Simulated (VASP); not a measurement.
# Bands of CdS along high-symmetry lines

CdS (space group Fm3̄m, No. 225), with a = 5.506 Å. The bands below were computed with r²SCAN in VASP (a plane-wave cutoff of 350 eV and 6 × 6 × 6 k-points). Dots are the computed points. Zero is the top of the valence band.

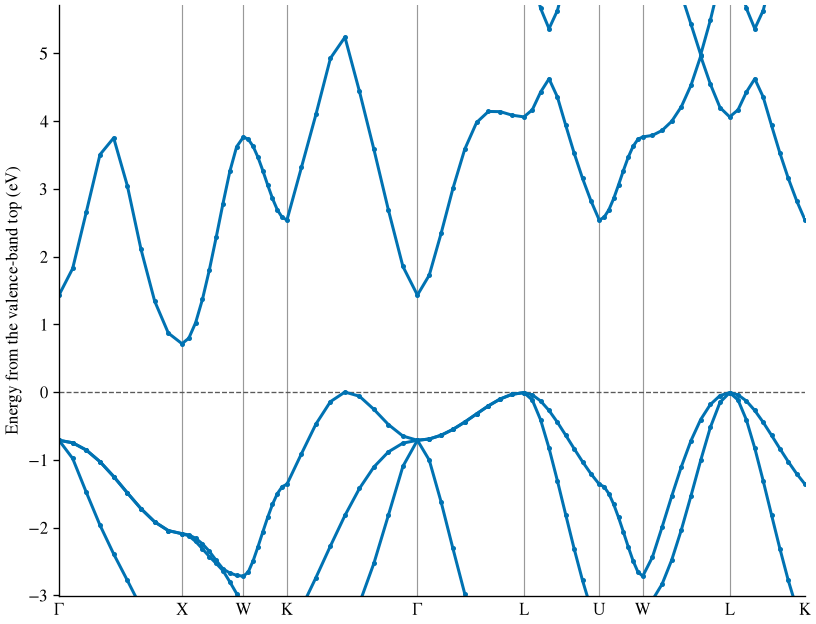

**Where on the path does the valence band peak?** Between K and Γ (about 44 % of the way from K). Another maximum, at L, lies only 9 meV lower.

**Where is the bottom of the conduction band?** At X.

**Is the gap on this path direct, and how large is it?** Indirect, 0.71 eV; the smallest vertical gap is 2.14 eV.

The run leaves out spin–orbit coupling, which splits some of these bands by up to a few tenths of an eV. CdS normally takes another structure (P6₃mc).

Cost of the run (VASP, SCF and bands, r2SCAN, CdS, 2 atoms, k-mesh 6×6×6, cutoff 350 eV): 15 s of wall time on 4 MPI ranks of Intel Xeon 6975P-C (Granite Rapids), shared host.
